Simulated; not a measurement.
**Single-point calculation, with input and output: Sn$_{2}$Ir**

Sn$_{2}$Ir (Fm-3m, 3 atoms in the cell), computed with DFT r2SCAN, scalar-relativistic, plane waves, PAW, no spin polarisation.

The structure derives from an entry of the Crystallography Open Database. It belongs to a series of runs on one base structure; here: states of the whole zone by energy, transport at constant relaxation time. Figures and captions count atoms from 1; the log counts them from 0 in places.

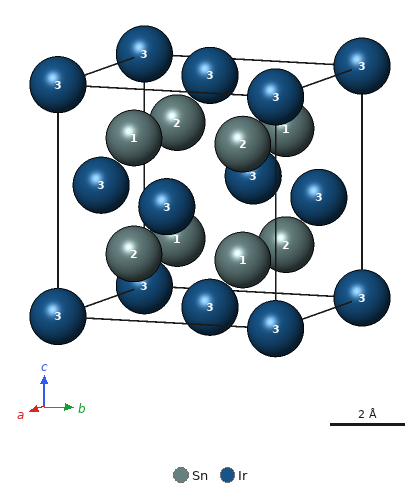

Fig. 1: The structure (spheres-only view of the cell 4 times as large as that of the calculation, set on its symmetry axes, seen slightly off an axis; atoms are numbered from 1 in the order of the input). An atom can appear more than once, as a periodic image.

Input file
```yaml
crystal:
  lattice:
    - [0.0, 3.1690008029, 3.1690008029]
    - [3.1690008029, 0.0, 3.1690008029]
    - [3.1690008029, 3.1690008029, 0.0]
  atoms:
    - { symbol: Sn, position: [0.25, 0.25, 0.25] }
    - { symbol: Sn, position: [0.75, 0.75, 0.75] }
    - { symbol: Ir, position: [0.0, 0.0, 0.0] }
basis:
  ecutwfc: 500
  ecutrho_ratio: 4
kpoints:
  mp_grid: { grid: [10, 10, 10] }
hamiltonian:
  xc: r2scan
scf:
  occupations: { method: gaussian, width: 0.05 }
output:
  forces: true
  stress: true
  eigenvalues: true
  states_by_energy: { minimum_broadening: 0.05 }
```

Launched with:
```bash
dft run input.yaml --threads 4 --pin off --max-ram 9216MiB --backend cpu --events-out ev --progress --plain --runs-dir out
```

The program's output
```
Engine: dft, aarch64-unknown-linux-gnu
Pseudopotentials: kind: paw
Pseudopotential: Sn, paw, valence charge 14, recommended cutoff 500 eV (meta_gga), Sn.paw
Pseudopotential: Ir, paw, valence charge 17, recommended cutoff 500 eV (meta_gga), Ir.paw
Functional definition: r2SCAN
  parameter k0 = 0.174
  parameter k1 = 0.065
  parameter a1 = 4.9479
  exchange = r2scan_x(k0 = k0, k1 = k1, a1 = a1)
  correlation = r2scan_c
Crystal: 3 atoms, lattice volume = 63.650 Å³
Basis set: ecut = 500 eV, 1639 PW (Γ), exchange–correlation on 144×144×144 points (64 copies of the dense FFT grid, shifted against one another)
Bands: 27, of which v1, the nominal top of the filled ones, is band 23 counted from 1 (22 counted from 0)
Symmetry: 48 space group operations
Space group: Fm-3m (ITA 225), of the structure as read, at distance tolerance 4.0e-5 Å
k-points: 47 of 1000
Non-local potential: Sn, projectors of the file, l = 0: 2, l = 1: 2, l = 2: 2, l = 3: 2
Non-local potential: Ir, projectors of the file, l = 0: 3, l = 1: 2, l = 2: 2, l = 3: 1
PAW form: soft (Blöchl's): semilocal exchange-correlation on the pseudo side does not see the compensation charge
PAW frozen core: Sn, regenerated for the run's functional (the file was generated under x = pbe(κ = 0.804, μ = 0.2195149727645171), c = pbe(β = 0.06672455060314922))
PAW frozen core: Ir, regenerated for the run's functional (the file was generated under x = pbe(κ = 0.804, μ = 0.2195149727645171), c = pbe(β = 0.06672455060314922))
PAW one-centre angular grid: Sn, 590 points (default); XC on 249 of its mesh's 2787 points in the sphere
PAW one-centre angular grid: Ir, 590 points (default); XC on 160 Gauss nodes
Initial density: superposition of atomic densities (neutral atoms: chi_scale 0, normalization atom), corrected by the library's trained network
Initial wavefunctions: pseudopotential atomic-orbital guess
Functional: x = r2scan, c = r2scan; τ floored in thin density (d = 2e-4 eV/Å³)
SCF iter   1: F=—  HF=-24026.883780 eV  |F-HF|=—  |Δ(HF+E_count)|=         —  Δρ=1.18e-2  dr2=1.36e-1  dr2_τ=7.10e-2  ethr=1.77e-3  ⟨swp⟩=6.1  Hψ=5451  notcnv=0
preconditioner: auto → LDOS  [metal: Δε(μ)=0.020 eV  Ē_g=17.805 eV  σ=0.050 eV  W_gap=0.22  n_scr=14 (ndim 8)  ℏωp=28.3 eV  f_vac=0.036  D(μ)=2.58/eV (n_scr^D=14)  β→1.0]
SCF iter   2: F=—  HF=-24026.892280 eV  |F-HF|=—  |Δ(HF+E_count)|=   8.50e-3  Δρ=3.85e-3  dr2=6.87e-3  dr2_τ=9.28e-3  ethr=3.02e-4  ⟨swp⟩=2.4  Hψ=2216  notcnv=0  defer=23
SCF iter   3: F=—  HF=-24026.893200 eV  |F-HF|=—  |Δ(HF+E_count)|=   9.21e-4  Δρ=1.60e-3  dr2=2.01e-3  dr2_τ=1.54e-4  ethr=1.53e-5  ⟨swp⟩=2.0  Hψ=2492  notcnv=0  defer=23
SCF iter   4: F=—  HF=-24026.892912 eV  |F-HF|=—  |Δ(HF+E_count)|=   2.88e-4  Δρ=6.35e-4  dr2=4.53e-4  dr2_τ=5.89e-6  ethr=4.48e-6  ⟨swp⟩=2.7  Hψ=2158  notcnv=0  defer=23
SCF iter   5: F=—  HF=-24026.892846 eV  |F-HF|=—  |Δ(HF+E_count)|=   6.64e-5  Δρ=1.27e-4  dr2=1.19e-5  dr2_τ=7.96e-7  ethr=1.01e-6  ⟨swp⟩=2.0  Hψ=1477  notcnv=0  defer=23
SCF iter   6: F=—  HF=-24026.892840 eV  |F-HF|=—  |Δ(HF+E_count)|=   6.17e-6  Δρ=2.71e-5  dr2=5.32e-7  dr2_τ=2.07e-8  ethr=2.63e-8  ⟨swp⟩=3.0  Hψ=2160  notcnv=0  defer=23
SCF iter   7: F=-24026.892840 eV  HF=-24026.892840 eV  |F-HF|=2.60e-9  |Δ(HF+E_count)|=   7.08e-8  Δρ=3.62e-6  dr2=4.83e-9  dr2_τ=2.27e-9  ethr=2.22e-10  ⟨swp⟩=7.3  Hψ=5250  notcnv=0
SCF 1 converged in 7 iterations: F = -24026.892840 eV  dr2 = 4.83e-9
  greatest PAW one-centre occupation: 1.002 electrons in one spin orbital (limit 2), on the Ir atom at site 2 (counted from 0), in its partial waves of l = 1
NSCF: frozen V_eff on 8 k-points
SCF converged after 7 iterations
Free energy (F): -24026.892840 eV
Harris-Foulkes:  -24026.892840 eV  (|F-HF|=2.60e-9)
Internal energy: -24026.889885 eV  (E = F + TS)
E sigma→0 (E₀):  -24026.891362 eV
Entropy (-TS):   -0.002955 eV (-0.985 meV/atom)
Fermi energy:    14.686923 eV
--- Per-component energies (eV) ---
  E_band       = -337.529984
  E_kinetic    = 1002.282891
  E_local      = -3260.154750  (includes V_loc(G=0)·N_el)
  E_nonlocal   = 10.974519
  E_hartree    = 1699.110030
  E_xc         = -1004.724038
  E_vxc        = -543.523273  (∫ρ·V_xc dr)
  E_paw        = -17576.167245  (= ΣΔE_a)
  E_vpaw       = -979.640199  (= ΣTr[D̂ρ^β])
  E_aug_tail   = -0.000041  (compensation charges beyond the density's cutoff)
  E_vtau       = 34.308639  (kinetic-family band-sum trace: ∫τ·v_τ [+ j·A + Jᵃ·Aᵃ] dr)
  E_ewald      = -4899.364997
  E_core_change = 1.153746  (= ΣΔE_core)
  E_smearing   = -0.002955  (= −TS)
  E_closure    = -0.000000  (closes the sum)
  Σ components = -24026.892840   (vs F -24026.892840, Δ=0.00e0)
--- Forces (eV/Å), atoms counted from 1 ---
  atom   1  Sn     0.00000000     0.00000000     0.00000000
  atom   2  Sn    -0.00000000     0.00000000    -0.00000000
  atom   3  Ir    -0.00000000     0.00000000     0.00000000
  max |Σ_I F_I| component: 1.85e-17 eV/Å
--- Stress (GPa, compression-positive) ---
        1.917701       0.000000       0.000000
        0.000000       1.917701       0.000000
       -0.000000       0.000000       1.917701
  P = ⅓ Tr σ = 1.9177 GPa (19.177 kbar)
--- Band table (eV; the first three rows and the last of 47) ---
  k-point 0: bands = ["-78.8472", "-35.1820", "-35.1820", "-35.1820", "-7.6079", "-7.6079", "-7.4821", "-7.4821", "-7.4821", "-7.3127", "-7.3127", "-7.3127", "-7.1695", "-7.1695", "2.6386", "10.0632", "10.0632", "10.0632", "12.3738", "12.3738", "12.7640", "18.4738", "18.4738", "18.4738", "18.8754", "18.8754", "18.8754"]
  k-point 1: bands = ["-78.8472", "-35.1822", "-35.1820", "-35.1820", "-7.5974", "-7.5974", "-7.4813", "-7.4778", "-7.4778", "-7.3166", "-7.3166", "-7.3150", "-7.1807", "-7.1807", "2.7696", "9.6097", "10.1309", "10.1309", "12.3261", "12.3261", "13.2781", "16.7072", "17.7311", "17.7311", "18.9896", "19.1322", "19.1322"]
  k-point 2: bands = ["-78.8472", "-35.1826", "-35.1821", "-35.1821", "-7.5667", "-7.5667", "-7.4766", "-7.4655", "-7.4655", "-7.3280", "-7.3280", "-7.3237", "-7.2129", "-7.2129", "3.1560", "8.7374", "10.3102", "10.3102", "12.2324", "12.2324", "14.0041", "15.0905", "16.7361", "16.7361", "18.4479", "19.1625", "19.1625"]
  k-point 46: bands = ["-78.8471", "-35.1834", "-35.1829", "-35.1824", "-7.5272", "-7.4914", "-7.4810", "-7.4316", "-7.3932", "-7.3896", "-7.3665", "-7.3300", "-7.3009", "-7.2486", "6.5497", "6.9417", "8.5426", "9.7860", "12.0025", "12.1064", "12.1133", "12.5161", "13.7211", "17.5859", "19.3179", "19.8343", "21.7489"]
```

Results in brief

| quantity | value |
| --- | --- |
| outcome | converged |
| space group (tolerance 0.01 Å) | Fm-3m (225) |
| electrons treated | 45 |
| free energy | −24026.8928 eV |
| Fermi energy | 14.687 eV |
| gap on the k-point mesh | none (metallic) |
| pressure | 1.92 GPa |
| largest force (length of the vector) | under 0.001 eV/Å |
| hardware | 4 threads of Arm Neoverse V1, 24 GiB of memory available, shared host |
| wall time | 2.2 min (CPU time 8.5 min) |
| peak memory | 1.3 GiB |

Spin–orbit coupling is left out, which matters for Ir.
